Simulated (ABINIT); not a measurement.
# Quasiparticle gap of Ca2Ge (Fm-3m) in ABINIT, part 2 of 2

Aim: the G0W0 gap of Ca2Ge (Fm-3m) on LDA, step by step.

ABINIT 10.8.3; LDA and many-body steps on it, plane waves. Known limits of the many-body steps: not at the basis limit; mesh may overstate the screening; no spin-orbit coupling; coarse k mesh.

So far. Step 2 (Ground state): The gap is direct, at (0.500, 0.500, 0.000). Step 3 (Empty states on the mesh, 2×2×2 mesh, 90 bands): On this mesh the gap is 0.548 eV.

### 4. Screening, 2×2×2 mesh, 82 bands, screening to 106.1 eV

The RPA dielectric matrix is built and inverted for each q.

This step: RPA screening on LDA, plane waves, norm-conserving pseudopotentials.

run.abi

```
acell 3*1.0 Angstrom
rprim 
  -0.000000000000 3.593705330000 3.593705330000
  3.593705330000 -0.000000000000 3.593705330000
  3.593705330000 3.593705330000 -0.000000000000
ntypat 2
znucl 20 32
natom 3
typat 1 1 2
xred 
  0.750000000000 0.750000000000 0.750000000000
  0.250000000000 0.250000000000 0.250000000000
  0.000000000000 0.000000000000 0.000000000000
pp_dirpath "pseudos"
pseudos "Ca.upf, Ge.upf"
ecut 56
ngkpt 2 2 2
nshiftk 1
shiftk 0 0 0
kptopt 1
chksymbreak 0
istwfk *1
occopt 1
irdwfk 1
optdriver 3
nband 82
ecuteps 3.9
inclvkb 2
awtr 1
symchi 1
indata_prefix "in"
outdata_prefix "out"
tmpdata_prefix "tmp"
```

Launch:

```bash
$ OMP_NUM_THREADS=1 mpirun -n 4 abinit run.abi > log
```

Numbers of over 12 decimals in the logs are rounded to 6 here.

Log:

```text
.Version 10.8.3 of ABINIT. v10.8.2 released Aug 2026.

 Symmetries : space group Fm -3 m (#225); Bravais cF (face-center cubic)
[... echo of the input left out ...]
== DATASET  1 ==================================================================
-   mpi_nproc: 4, omp_nthreads: 1 (-1 if OMP is not activated)

--- !DatasetInfo
iteration_state: {dtset: 1, }
dimensions: {natom: 3, nkpt: 3, mband: 82, nsppol: 1, nspinor: 1, nspden: 1, mpw: 12558, }
cutoff_energies: {ecut:  56.0, pawecutdg:  -1.0, }
electrons: {nelect:   4.20000000E+01, charge:   0.00000000E+00, occopt:   1.00000000E+00, tsmear:   1.00000000E-02, }

 SCREENING: Calculation of the susceptibility and dielectric matrices

 Based on a program developped by R.W. Godby, V. Olevano, G. Onida, and L. Reining.
 Incorporated in ABINIT by V. Olevano, G.-M. Rignanese, and M. Torrent.
.Using double precision arithmetic ; gwpc =  8

[... cell and pseudopotentials left out ...]
--------------------------------------------------------------------------------

 ==== K-mesh for the wavefunctions ====
 Number of points in the irreducible wedge :     3
[... list of points left out ...]
 Together with 48 symmetry operations and time-reversal symmetry
 yields     8 points in the full Brillouin Zone.

 ==== Q-mesh for the screening function ====
 Number of points in the irreducible wedge :     3
[... list of points left out ...]
 Together with 48 symmetry operations and time-reversal symmetry
 yields     8 points in the full Brillouin Zone.

 setmesh: FFT mesh size selected  =    45x   45x   45
          total number of points  =        91125

 vcoul_init : cutoff-mode = AUXILIARY_FUNCTION
 q-points for optical limit:   1
     1)      0.000010    0.000020    0.000030

- screening: taking advantage of time-reversal symmetry
- Maximum band index for partially occupied states nbvw = 21
- Remaining bands to be divided among processors   nbcw = 61
- Number of bands treated by each node ~15

 Number of electrons calculated from density =   42.0000; Expected =   42.0000
 average of density, n =  0.067049
 r_s =    1.5270
 omega_plasma =   24.9777 [eV]

 calculating chi0 at frequencies [eV] :
  1    0.000000E+00    0.000000E+00
  2    0.000000E+00    2.497775E+01

--------------------------------------------------------------------------------
  q-point number  1        q = ( 0.000000, 0.000000, 0.000000) [r.l.u.]
--------------------------------------------------------------------------------
[... chi0 elements left out ...]
 For q-point:  0.000010 0.000020 0.000030
  dielectric constant =  63.5774
  dielectric constant without local fields =  84.1647

  Average fulfillment of the sum rule on Im[epsilon] for q-point    1 :     37.11  [%]
[... wings left out ...]
  q-point number  2        q = ( 0.500000, 0.000000, 0.000000) [r.l.u.]
--------------------------------------------------------------------------------
[... chi0 elements left out ...]
  Average fulfillment of the sum rule on Im[epsilon] for q-point    2 :     41.16  [%]

 [... 1 further q-points ...]
```

Wall time 13 s (4 MPI ranks of Intel Xeon Platinum 8488C (Sapphire Rapids), shared host); peak memory 1.4 GiB.

Numbers from this step:

- ε∞ with local fields, on this mesh, along the program's q direction: 63.58
- the same without local fields: 84.16
- plasma frequency: 24.98 eV
- plane waves in the screening matrix: 259

Local fields lower ε∞ by 24 %. On a Γ-centred mesh this coarse the value itself is usually too large, while a short band sum pulls it down.

### 5. Self-energy, 2×2×2 mesh, 82 bands, screening to 106.1 eV

The self-energy is evaluated for the states that the input lists, and the levels follow from it, in one-shot runs by the linearised quasiparticle equation.

This step: G0W0 on LDA, plane waves, norm-conserving pseudopotentials.

run.abi: that of step 4 with these lines changed.

```diff
@@ -24,8 +24,17 @@
 irdwfk 1
-optdriver 3
+optdriver 4
 nband 82
+gwcalctyp 0
+ecutsigx 56
+symsigma 1
+nkptgw 2
+kptgw 
+  0.5000000000 0.5000000000 0.0000000000
+  0.0000000000 0.0000000000 0.0000000000
+bdgw 
+  20 23
+  19 24
 ecuteps 3.9
-inclvkb 2
-awtr 1
-symchi 1
+irdscr 1
+ppmodel 1
 indata_prefix "in"
```

Log:

```text
.Version 10.8.3 of ABINIT. v10.8.2 released Aug 2026.

 Symmetries : space group Fm -3 m (#225); Bravais cF (face-center cubic)
[... echo of the input left out ...]
== DATASET  1 ==================================================================
-   mpi_nproc: 4, omp_nthreads: 1 (-1 if OMP is not activated)

--- !DatasetInfo
iteration_state: {dtset: 1, }
dimensions: {natom: 3, nkpt: 3, mband: 82, nsppol: 1, nspinor: 1, nspden: 1, mpw: 12558, }
cutoff_energies: {ecut:  56.0, pawecutdg:  -1.0, }
electrons: {nelect:   4.20000000E+01, charge:   0.00000000E+00, occopt:   1.00000000E+00, tsmear:   1.00000000E-02, }

 SIGMA: Calculation of the GW corrections

 Based on a program developped by R.W. Godby, V. Olevano, G. Onida, and L. Reining.
 Incorporated in ABINIT by V. Olevano, G.-M. Rignanese, and M. Torrent.
.Using double precision arithmetic ; gwpc =  8

[... cell and pseudopotentials left out ...]
--------------------------------------------------------------------------------

 ==== K-mesh for the wavefunctions ====
 Number of points in the irreducible wedge :     3
[... list of points left out ...]
 Together with 48 symmetry operations and time-reversal symmetry
 yields     8 points in the full Brillouin Zone.

 ==== Q-mesh for screening function ====
 Number of points in the irreducible wedge :     3
[... list of points left out ...]
 Together with 48 symmetry operations and time-reversal symmetry
 yields     8 points in the full Brillouin Zone.

 vcoul_init : cutoff-mode = AUXILIARY_FUNCTION
 q-points for optical limit:   1
     1)      0.000010    0.000020    0.000030
 setmesh: FFT mesh size selected  =    72x   72x   72
          total number of points  =       373248

 Number of electrons calculated from density =   42.0000; Expected =   42.0000
 average of density, n =  0.067049
 r_s =    1.5270
 omega_plasma =   24.9777 [eV]

 === KS Band Gaps ===
  >>>> For spin  1
   Minimum direct gap =   0.5479 [eV], located at k-point      :   0.5000  0.5000  0.0000
   Fundamental gap    =   0.5479 [eV], Top of valence bands at :   0.5000  0.5000  0.0000
                                       Bottom of conduction at :   0.5000  0.5000  0.0000
 SIGMA fundamental parameters:
 PLASMON POLE MODEL  1
 number of plane-waves for SigmaX                12507
 number of plane-waves for SigmaC and W            259
 number of plane-waves for wavefunctions         12507
 number of bands                                    82
 number of independent spin polarizations            1
 number of spinorial components                      1
 number of k-points in IBZ                           3
 number of q-points in IBZ                           3
 number of symmetry operations                      48
 number of k-points in BZ                            8
 number of q-points in BZ                            8
 number of frequencies for dSigma/dE                 9
 frequency step for dSigma/dE [eV]                0.25
 number of omega for Sigma on real axis              0
 max omega for Sigma on real axis  [eV]           0.00
 zcut for avoiding poles [eV]                     0.10

 EPSILON^-1 parameters (SCR file):
 dimension of the eps^-1 matrix on file            259
 dimension of the eps^-1 matrix used               259
 number of plane-waves for wavefunctions         12507
 number of bands                                    82
 number of q-points in IBZ                           3
 number of frequencies                               2
 number of real frequencies                          1
 number of imag frequencies                          1

 matrix elements of self-energy operator (all in [eV])

 Perturbative Calculation

--- !SelfEnergy_ee
iteration_state: {dtset: 1, }
kpoint     : [   0.500,    0.500,    0.000, ]
spin       : 1
KS_gap     :    0.548
QP_gap     :    0.914
Delta_QP_KS:    0.366
data: !SigmaeeData |
     Band     E0 <VxcDFT>   SigX SigC(E0)      Z dSigC/dE  Sig(E)    E-E0       E
       20   3.964 -11.013 -12.248   1.419   0.773  -0.294 -10.870   0.143   4.107
       21   3.964 -11.013 -12.248   1.419   0.773  -0.294 -10.870   0.143   4.107
       22   4.512  -8.204  -3.959  -3.598   0.787  -0.271  -7.695   0.509   5.021
       23   5.608 -10.782  -5.328  -4.086   0.776  -0.289  -9.720   1.062   6.669

--- !SelfEnergy_ee
iteration_state: {dtset: 1, }
kpoint     : [   0.000,    0.000,    0.000, ]
spin       : 1
KS_gap     :    1.562
QP_gap     :    1.823
Delta_QP_KS:    0.260
data: !SigmaeeData |
     Band     E0 <VxcDFT>   SigX SigC(E0)      Z dSigC/dE  Sig(E)    E-E0       E
       19   3.569 -11.205 -11.894   1.198   0.771  -0.297 -10.813   0.393   3.961
       20   3.569 -11.205 -11.894   1.198   0.771  -0.297 -10.813   0.393   3.961
       21   3.569 -11.205 -11.894   1.198   0.771  -0.297 -10.813   0.393   3.961
       22   5.131  -9.375  -4.930  -3.615   0.787  -0.271  -8.722   0.653   5.784
       23   5.776 -11.864  -5.826  -4.262   0.771  -0.297 -10.494   1.369   7.145
       24   5.776 -11.864  -5.826  -4.262   0.771  -0.297 -10.494   1.369   7.145

== END DATASET(S) ==============================================================
================================================================================

 -outvars: echo values of variables after computation  --------
           etotal      0.0000000000E+00
            nband          82
             nkpt           3
          spgroup         225
 [... the other variables as echoed above ...]

 Calculation completed.
```

It took 8.4 s on 4 MPI ranks; peak memory 1.4 GiB.

Numbers from this step:

* G0W0 gap on the points computed: 0.9140 eV
* starting gap on the mesh: 0.5480 eV
* k of the valence top: 0.5, 0.5, 0
* k of the conduction bottom: 0.5, 0.5, 0
* Z at the valence top: 0.773
* Z at the conduction bottom: 0.787
* least direct G0W0 gap on the computed points: 0.9140 eV

The gap on the mesh goes from 0.55 eV to 0.91 eV, a correction of +0.37 eV.

Limits: finite bands, cutoff and mesh; no spin-orbit coupling; coarse k mesh. v1 is the top filled band, c1 the lowest empty one. The levels before and after the correction (eV, zero at the valence-band top of each column):

|  | conduction bottom | valence top |
| --- | --- | --- |
| Kohn-Sham | 0.55 | 0.00 |
| G0W0 | 0.91 | 0.00 |

|  | level | energy (eV) |
| --- | --- | --- |
| Kohn-Sham | (0.5 0.5 0) v2-v1 | 0.000 |
| Kohn-Sham | (0.5 0.5 0) c1 | 0.548 |
| Kohn-Sham | (0.5 0.5 0) c2 | 1.644 |
| G0W0 | (0.5 0.5 0) v2-v1 | 0.000 |
| G0W0 | (0.5 0.5 0) c1 | 0.914 |
| G0W0 | (0.5 0.5 0) c2 | 2.562 |

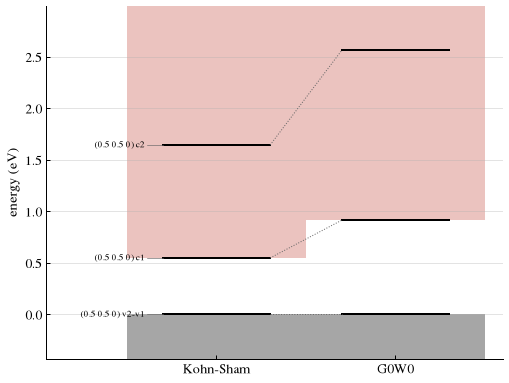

Levels before and after the correction. Shaded: valence and conduction bands.

### 6. Where the time went

Times are wall times on 4 MPI ranks of Intel Xeon Platinum 8488C (Sapphire Rapids), shared host, good to a factor of about two.

| step | time | share | memory (GiB) |
| --- | --- | --- | --- |
| ground state | 68 s | 56 % | 0.7 |
| empty states on the mesh | 32 s | 26 % | 0.49 |
| screening | 13 s | 11 % | 1.4 |
| self-energy | 8.4 s | 7 % | 1.4 |

### 7. Results

```json
{
 "LDA gap": "0.55 eV, direct",
 "G0W0 gap on the mesh": "0.91 eV",
 "GW settings": "2×2×2 mesh, 82 bands, screening to 106.1 eV, Godby-Needs plasmon pole",
 "known limits": "not at the basis limit; mesh may overstate the screening; no spin-orbit coupling; coarse k mesh"
}
```

**Reading.** G0W0 moves the gap on the mesh from 0.55 eV to 0.91 eV (+0.37 eV), with Z of 0.77 and 0.79 at the edges. Local fields lower the RPA ε∞ on this mesh from 84.16 to 63.58; a Γ-centred mesh this coarse tends to raise both, most where the direct gap is narrow, while a short band sum lowers them. Only 2 of the mesh's irreducible points were corrected, so a valley elsewhere could overtake. The dearest step here is «ground state». Bands and cutoff are finite, so the gap is not at the basis limit. The miss can reach some tenths of an eV and take either sign; the mesh is an error of its own. In the G0W0 run levels were corrected at 2 k points alone, so a gap called «on the mesh» is the least over those, and an edge elsewhere would be missed. The 2×2×2 mesh is coarse for this cell, which bears on the long-range parts of exchange and screening. The RPA ε∞ on this mesh reaches over 25; with a narrow direct gap a coarse mesh can overstate it, and the correction is then too small. The many-body steps are scalar-relativistic: spin-orbit coupling is not in them.

[Paths, hosts, dates, memory and timing lines, banners, echoed tables and standing remarks are left out of the program output.]

[Logs are printed without paths, hosts, clocks, repeated set-up lines and the standing remarks that a program may print on its own settings, such as how far it seeks lower states.]

[Runs of the session that timed out or met a known fault of the program may be left out.]

[Hosts, paths, dates, database ids (printed as entryN), source tags and the programs' standing remarks are cut or masked in the printed files.]

[G0W0 gaps are taken among the corrected bands and points alone; a level outside them can change the order at an edge.]

[Where the unnamed code stands beside ABINIT at settings called matched, ABINIT's density can come from a denser mesh and the files from another edition; pairs whose starting gaps differed by over 0.03 eV were left out, so agreement reads better than it is.]
